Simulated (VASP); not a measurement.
# BaTiO3: cell size against the level of theory

Which functional gives the lattice of BaTiO3 as experiment finds it, and is a dearer one worth its cost? The levels: LDA, PBEsol, PBE, r2SCAN, PBE + D3(BJ), r2SCAN + rVV10, PBE + D4 and SCAN. The start is a cell from a database of measured crystal structures.

Calculated with VASP 6.6.1; LDA; plane waves and PAW (Ba_sv, Ti_sv, O), in the first sound run; inputs show where later runs differ.

Experimental background.

“Bandgap Narrowing of BaTiO3-Based Ferroelectric Oxides through Cobalt Doping for Photovoltaic Applications” (2023, pmc:10745005) reports for BaTiO3, tetragonal perovskite, by powder XRD, Rietveld refinement (undoped calcined powder, 300 K): lattice constant a (a = b, x = 0) 3.9943 ± 0.001 Å.

The database entry behind the starting cell differs from later determinations by our own check (c/a about 0.6 % short), so it need not match the best structure at ambient conditions.

## (1) The starting structure

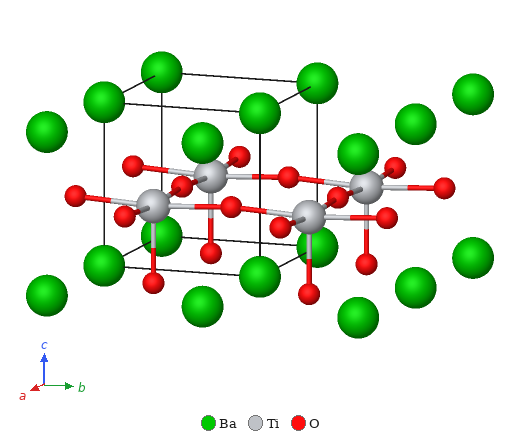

Start, viewed slightly off an axis; barium green, titanium light grey, oxygen red. 2×2×1 cells are drawn. Some periodic images of atoms are drawn too.

## (2) Relaxation with LDA

Properties are meant for the cell that this level of theory prefers, so cell and atoms are relaxed first (ISIF = 3) until forces and stress are small; EDIFFG sets the threshold. LDA, the lowest rung, knows the local density alone.

The input, INCAR:

```
SYSTEM = BaTiO3
PREC = Accurate
ENCUT = 560
EDIFF = 1E-06
NELM = 100
ISMEAR = -1
SIGMA = 0.05
LREAL = .FALSE.
ALGO = Normal
GGA = CA
NBANDS = 26
LASPH = .TRUE.
LORBIT = 11
LWAVE = .FALSE.
LCHARG = .FALSE.
KPAR = 4
IBRION = 2
NSW = 60
ISIF = 3
EDIFFG = -0.01
```

The input, POSCAR:

```
BaTiO3
1.0
    3.9998000000      0.0000000000      0.0000000000
    0.0000000000      3.9998000000      0.0000000000
    0.0000000000      0.0000000000      4.0180000000
Ba Ti O
1 1 3
Direct
    0.0000000000      0.0000000000      0.0000000000
    0.5000000000      0.5000000000      0.4900000000
    0.5000000000      0.5000000000      0.0190000000
    0.5000000000      0.0000000000      0.5170000000
    0.0000000000      0.5000000000      0.5170000000
```

The input, KPOINTS:

```
Automatic mesh
0
Gamma
6 6 6
0 0 0
```

The projector-augmented-wave data sets are Ba_sv, Ti_sv and O (PBE family, release 64).

On the command line:

```
> mpirun -np 4 vasp_std
```

Log:

```text
[banner, memory and clock lines left out]
running    4 mpi-ranks, on    1 nodes
 distrk:  each k-point on    1 cores,    4 groups
 distr:  one band on    1 cores,    1 groups

 POSCAR found type information on POSCAR BaTiO
 POSCAR found :  3 types and       5 ions
|                                                                             |
|               ----> ADVICE to this user running VASP <----                  |
|                                                                             |
|     You enforced a specific xc type in the INCAR file but a different       |
|     [... a line on the potential file left out ...]
|     I HOPE YOU KNOW WHAT YOU ARE DOING!                                     |
|                                                                             |

 LDA part: xc-table for (Slater(with rela. corr.)+CA(PZ))
 , standard interpolation
 POSCAR, INCAR and KPOINTS ok, starting setup
 FFT: planning ... GRIDC
 FFT: planning ... GRID_SOFT
 FFT: planning ... GRID
 WAVECAR not read
 entering main loop
       N       E                     dE             d eps       ncg     rms          rms(c)
DAV:   1     0.454371331801E+03    0.45437E+03   -0.21856E+04  2080   0.175E+03
DAV:   2    -0.791412414249E+01   -0.46229E+03   -0.44591E+03  2526   0.467E+02
DAV:   3    -0.525054533531E+02   -0.44591E+02   -0.44272E+02  2878   0.141E+02
DAV:   4    -0.545598859791E+02   -0.20544E+01   -0.20513E+01  3072   0.266E+01
DAV:   5    -0.546265640900E+02   -0.66678E-01   -0.66662E-01  2880   0.357E+00    0.229E+01
DAV:   6    -0.446428333360E+02    0.99837E+01   -0.62820E+01  3016   0.711E+01    0.102E+01
DAV:   7    -0.444936119960E+02    0.14922E+00   -0.11113E+01  2728   0.242E+01    0.680E+00
DAV:   8    -0.442761801246E+02    0.21743E+00   -0.11045E+00  2634   0.974E+00    0.266E+00
DAV:   9    -0.442894375628E+02   -0.13257E-01   -0.23746E-01  2860   0.309E+00    0.118E+00
DAV:  10    -0.442752680613E+02    0.14170E-01   -0.92702E-02  2656   0.304E+00    0.393E-01
DAV:  11    -0.442739918848E+02    0.12762E-02   -0.73206E-03  3004   0.649E-01    0.778E-02
DAV:  12    -0.442738987718E+02    0.93113E-04   -0.52905E-04  2396   0.227E-01    0.365E-02
DAV:  13    -0.442738853300E+02    0.13442E-04   -0.14761E-04  2906   0.113E-01    0.197E-02
DAV:  14    -0.442738759009E+02    0.94291E-05   -0.51399E-05  3074   0.561E-02    0.749E-03
DAV:  15    -0.442738756427E+02    0.25815E-06   -0.76120E-06  2506   0.215E-02
   1 F= -.44273876E+02 E0= -.44273876E+02  d E =-.442739E+02
 curvature:   0.00 expect dE= 0.000E+00 dE for cont linesearch  0.000E+00
 trial: gam= 0.00000 g(F)=  0.917E-02 g(S)=  0.194E+00 ort = 0.000E+00 (trialstep = 0.100E+01)
 search vector abs. value=  0.203E+00
 bond charge predicted
       N       E                     dE             d eps       ncg     rms          rms(c)
DAV:   1    -0.457545585743E+02   -0.14807E+01   -0.46519E+01  2414   0.649E+01    0.108E+01
DAV:   2    -0.444340129745E+02    0.13205E+01   -0.46221E+00  2546   0.189E+01    0.374E+00
DAV:   3    -0.442280105536E+02    0.20600E+00   -0.11973E+00  2684   0.790E+00    0.803E-01
DAV:   4    -0.442395730675E+02   -0.11563E-01   -0.17774E-01  2896   0.288E+00    0.363E-01
DAV:   5    -0.442496079779E+02   -0.10035E-01   -0.23849E-02  3316   0.956E-01    0.480E-01
DAV:   6    -0.442564595089E+02   -0.68515E-02   -0.10225E-02  2730   0.615E-01    0.218E-01
DAV:   7    -0.442577928500E+02   -0.13333E-02   -0.58502E-03  3158   0.429E-01    0.404E-02
DAV:   8    -0.442578568582E+02   -0.64008E-04   -0.24794E-04  2812   0.101E-01    0.141E-02
DAV:   9    -0.442578580354E+02   -0.11772E-05   -0.27201E-05  2850   0.288E-02    0.595E-03
DAV:  10    -0.442578575312E+02    0.50420E-06   -0.11641E-06  1532   0.782E-03
   2 F= -.44257858E+02 E0= -.44257858E+02  d E =0.160181E-01
[... from here on, the cycles between the ionic steps are left out ...]
   3 F= -.44323075E+02 E0= -.44323075E+02  d E =-.491993E-01
   4 F= -.44323074E+02 E0= -.44323074E+02  d E =-.491984E-01
   5 F= -.44324296E+02 E0= -.44324296E+02  d E =-.122225E-02
   6 F= -.44324447E+02 E0= -.44324447E+02  d E =-.137248E-02
   7 F= -.44324628E+02 E0= -.44324628E+02  d E =-.181509E-03
   8 F= -.44324633E+02 E0= -.44324633E+02  d E =-.186634E-03
   9 F= -.44324647E+02 E0= -.44324647E+02  d E =-.133697E-04
 trial-energy change:   -0.000013  1 .order   -0.000014   -0.000092    0.000064
 step:   0.6061(harm=  0.6061)  dis= 0.00069  next Energy=   -44.324660 (dE=-0.272E-04)
 bond charge predicted
       N       E                     dE             d eps       ncg     rms          rms(c)
DAV:   1    -0.443246763009E+02   -0.30122E-04   -0.40884E-03  2466   0.775E-01    0.560E-02
DAV:   2    -0.443246647165E+02    0.11584E-04   -0.30659E-04  2214   0.131E-01    0.234E-02
DAV:   3    -0.443246593786E+02    0.53379E-05   -0.43607E-05  2764   0.448E-02    0.403E-03
DAV:   4    -0.443246597975E+02   -0.41888E-06   -0.54714E-06  2618   0.143E-02
  10 F= -.44324660E+02 E0= -.44324660E+02  d E =-.266031E-04
 curvature:  -0.40 expect dE=-0.780E-05 dE for cont linesearch -0.528E-06
 trial: gam= 0.00000 g(F)=  0.621E-05 g(S)=  0.134E-04 ort =-0.125E-04 (trialstep = 0.942E+00)
 search vector abs. value=  0.196E-04
 reached required accuracy - stopping structural energy minimisation
```

Wall time 82 s (4 MPI ranks of Intel Xeon Platinum 8488C (Sapphire Rapids), shared host); peak memory 0.86 GiB; 5.2 min of CPU time.

Lines that name or quote the potential files are left out of all logs, and their timing lines are given in words.

OUTCAR, selected parts (step 2):

```text
ion  position               nearest neighbor table
   1  0.000  0.000  0.000-   4 2.79   5 2.79   5 2.79   4 2.79   3 2.83   3 2.83   3 2.83   3 2.83
                             4 2.88   5 2.88   5 2.88   4 2.88   2 3.45   2 3.45   2 3.45   2 3.45
   2  0.500  0.500  0.490-   3 1.89   4 2.00   5 2.00   4 2.00   5 2.00   3 2.13   1 3.45   1 3.45
                             1 3.45   1 3.45   1 3.49   1 3.49   1 3.49   1 3.49
   3  0.500  0.500  0.019-   2 1.89   2 2.13   1 2.83   1 2.83   1 2.83   1 2.83
   4  0.500  0.000  0.517-   2 2.00   2 2.00   1 2.79   1 2.79   1 2.88   1 2.88
   5  0.000  0.500  0.517-   2 2.00   2 2.00   1 2.79   1 2.79   1 2.88   1 2.88

  LATTYP: Found a simple tetragonal cell.
 ALAT       =     3.9998000000
 C/A-ratio  =     1.0045502275

 Subroutine GETGRP returns: Found  8 space group operations
 (whereof  8 operations were pure point group operations)

The static configuration has the point symmetry C_4v.

 Found     40 irreducible k-points:

   k-points           NKPTS =     40   k-points in BZ     NKDIM =     40   number of bands    NBANDS=     26

   dimension x,y,z NGX =    32 NGY =   32 NGZ =   32
   dimension x,y,z NGXF=    64 NGYF=   64 NGZF=   64

   ENCUT  =  560.0 eV  41.16 Ry    6.42 a.u.   7.72  7.72  7.75*2*pi/ulx,y,z

   NELECT =      40.0000    total number of electrons

 k-points in reciprocal lattice and weights: Automatic mesh
   0.00000000  0.00000000  0.00000000       0.005
   0.16666667  0.00000000  0.00000000       0.019
   0.33333333  0.00000000  0.00000000       0.019
   0.50000000  0.00000000  0.00000000       0.009
   0.16666667  0.16666667  0.00000000       0.019
   0.33333333  0.16666667  0.00000000       0.037
   0.50000000  0.16666667  0.00000000       0.019
   0.33333333  0.33333333  0.00000000       0.019
   0.50000000  0.33333333  0.00000000       0.019
[...]
0.50000000  0.33333333  0.50000000       0.019
   0.50000000  0.50000000  0.50000000       0.005

 average (electrostatic) potential at core
       1 -32.4563       2 -76.1097       3 -69.4283       4 -69.3199       5 -69.3199

 E-fermi :   4.6656

 k-point     1 :       0.0000    0.0000    0.0000
  band No.  band energies     occupation
    ...
     16       2.4364      2.00000
     17       2.5386      2.00000
     18       3.4653      2.00000
     19       3.4871      2.00000
     20       3.4871      2.00000
     21       5.5266      0.00000
     22       5.7708      0.00000
     23       5.7708      0.00000
     24       8.0457      0.00000
     25       8.0999      0.00000
    ...

 k-point     2 :       0.1667    0.0000    0.0000
  band No.  band energies     occupation
    ...
     16       2.1692      2.00000
     17       2.3386      2.00000
     18       2.9035      2.00000
     19       3.2472      2.00000
     20       3.3579      2.00000
     21       5.7987      0.00000
     22       6.1056      0.00000
     23       6.1627      0.00000
     24       8.0919      0.00000
     25       8.7570      0.00000
    ...

 k-point     3 :       0.3333    0.0000    0.0000
  band No.  band energies     occupation
    ...
     16       1.8937      2.00000
     17       1.9218      2.00000
     18       2.1667      2.00000
     19       2.9120      2.00000
     20       3.0300      2.00000
     21       5.8783      0.00000
     22       7.0184      0.00000
     23       7.0291      0.00000
     24       8.0884      0.00000
     25       9.6742      0.00000
    ...

  Total        0.0079806      0.0079806      0.0355641      0.0000000      0.0000000      0.0000000
  in kB        0.2059696      0.2059696      0.9178610      0.0000000      0.0000000      0.0000000
  external PRESSURE =       0.4432667 kB  Pullay stress =       0.0000000 kB

  energy-cutoff  :      560.00
  volume of cell :       62.08
      direct lattice vectors                 reciprocal lattice vectors
     3.943487057  0.000000000  0.000000000     0.253582676  0.000000000  0.000000000
     0.000000000  3.943487057  0.000000000     0.000000000  0.253582676  0.000000000
     0.000000000 -0.000000000  3.991942685     0.000000000 -0.000000000  0.250504599

 POSITION                                       TOTAL-FORCE (eV/Angst)
 -----------------------------------------------------------------------------------
      0.00000     -0.00000      0.00746         0.000000     -0.000000      0.000772
      1.97174      1.97174      1.95229        -0.000000      0.000000     -0.007437
      1.97174      1.97174      0.08971         0.000000      0.000000     -0.004001
      1.97174     -0.00000      2.05506         0.000000     -0.000000      0.005333
      0.00000      1.97174      2.05506         0.000000     -0.000000      0.005333
 -----------------------------------------------------------------------------------
    total drift:                                0.000000     -0.000000      0.000458

  FREE ENERGIE OF THE ION-ELECTRON SYSTEM (eV)
  ---------------------------------------------------
  free  energy   TOTEN  =       -44.3246597975 eV

  energy  without entropy=      -44.3246597962  energy(sigma->0) =      -44.32465980

 reached required accuracy - stopping structural energy minimisation

 total charge
# of ion       s       p       d       tot
------------------------------------------
    1        2.004   5.626   0.362   7.992
    2        2.227   6.303   1.796  10.327
    3        1.551   3.458   0.000   5.009
    4        1.549   3.460   0.000   5.008
    5        1.549   3.460   0.000   5.008
--------------------------------------------------
tot          8.880  22.306   2.158  33.344

[... 3 further parts left out ...]
```

CONTCAR:

```
BaTiO3
   1.00000000000000
     3.9434870568981157    0.0000000000000000    0.0000000000000000
     0.0000000000000000    3.9434870568981157    0.0000000000000000
     0.0000000000000000   -0.0000000000000000    3.9919426845770869
  Ba              Ti              O
     1     1     3
Direct
     0.0000000000000000    0.0000000000000000    0.0018677750687106
     0.5000000000000000    0.5000000000000000    0.4890569456076401
     0.5000000000000000    0.5000000000000000    0.0224720156326351
     0.5000000000000000    0.0000000000000000    0.5148016318455103
     0.0000000000000000    0.5000000000000000    0.5148016318455103
```

This run has no spin polarisation, although Ti can carry a moment. The gap is read on the k-mesh alone, so it is an upper bound where the band edges lie off the mesh. Harder data sets than Ba_sv exist (the GW ones), and pressures, volumes and forces can shift noticeably with them. The PAW data sets were made with PBE, though LDA sets exist; this is a small mismatch. The run keeps the 8 symmetry operations of its start, so it cannot find a distortion of lower symmetry.

Step by step:

```
step  energy less that of the first step (eV)  largest force (eV/Å)  pressure (GPa)  volume (Å³)
   1                                   0.0000                0.3647           -6.43        64.28
   2                                   0.0160                0.4339            8.64        59.60
   3                                  -0.0492                0.0659            0.02        62.04
   4                                  -0.0492                0.0646            0.10        62.00
   5                                  -0.0504                0.0397            0.13        62.01
   6                                  -0.0506                0.0409            0.12        62.01
   7                                  -0.0508                0.0236           -0.07        62.10
   8                                  -0.0508                0.0211           -0.12        62.11
   9                                  -0.0508                0.0138            0.10        62.06
  10                                  -0.0508                0.0074            0.04        62.08
```

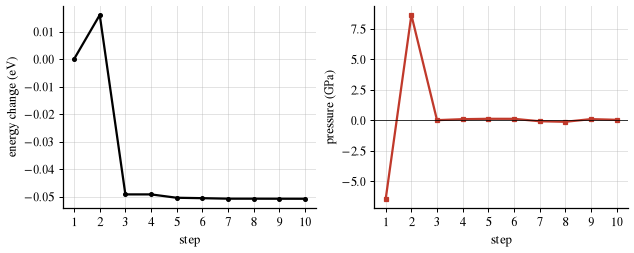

Energy and pressure along the relaxation.

```
conventional cell, symmetrised  before  after  change
                         a (Å)   4.000  3.943  -1.4 %
                         b (Å)   4.000  3.943  -1.4 %
                         c (Å)   4.018  3.992  -0.6 %
              volume (Å³/atom)   12.86  12.42  -3.4 %
```

The atoms that moved most (Å, as changes of fractional coordinates times the final cell):

```
atom     dx     dy      dz  length
  O3  0.000  0.000   0.014   0.014
  O4  0.000  0.000  -0.009   0.009
  O5  0.000  0.000  -0.009   0.009
 Ba1  0.000  0.000   0.007   0.007
```

The relaxed structure:

```xyz
5
Lattice="3.9435 0.0000 0.0000 0.0000 3.9435 0.0000 0.0000 0.0000 3.9919" Properties=species:S:1:pos:R:3 pbc="T T T"
Ba    0.0000    0.0000    0.0075
Ti    1.9717    1.9717    1.9523
O     1.9717    1.9717    0.0897
O     1.9717    0.0000    2.0551
O     0.0000    1.9717    2.0551
```

Numbers from this step:

* electrons: 40
* bands: 26
* irreducible k-points: 40
* symmetry operations: 8
* free energy (TOTEN): -44.32 eV
* Fermi energy: 4.666 eV
* pressure: 0.04433 GPa
* metallic: no
* valence top at k: 0.5, 0.5, 0.5
* conduction bottom at k: 0, 0, 0
* least direct gap at k: 0, 0, 0
* SCF cycles over all ionic steps: 74
* gap on the k-mesh: 1.744 eV
* least direct gap on the k-mesh: 2.040 eV

It ends with a largest force of 0.007 eV/Å and a pressure of 0.04 GPa. The volume lies -3.4 % from that of the database's start, which holds the thermal and zero-point expansion of its experiment. LDA is known to overbind. The conventional cell has a = 3.943 and c = 3.992 Å.

(Part 1 of 4 ends here.)

[Lines on the potential files, build, host, timing and source positions are cut from VASP's logs without a mark.]

[Logs are printed without paths, hosts, clocks, repeated set-up lines and the standing remarks that a program may print on its own settings, such as how far it seeks lower states.]

[Hosts, paths, dates, database ids (printed as entryN), source tags and the programs' standing remarks are cut or masked in the printed files.]

[A measured line is paired with the nearest computed mode of its activity, which favours agreement.]

[In band tables of VASP the shares of atoms and orbitals are scaled to a sum of 1 inside the atoms' spheres.]
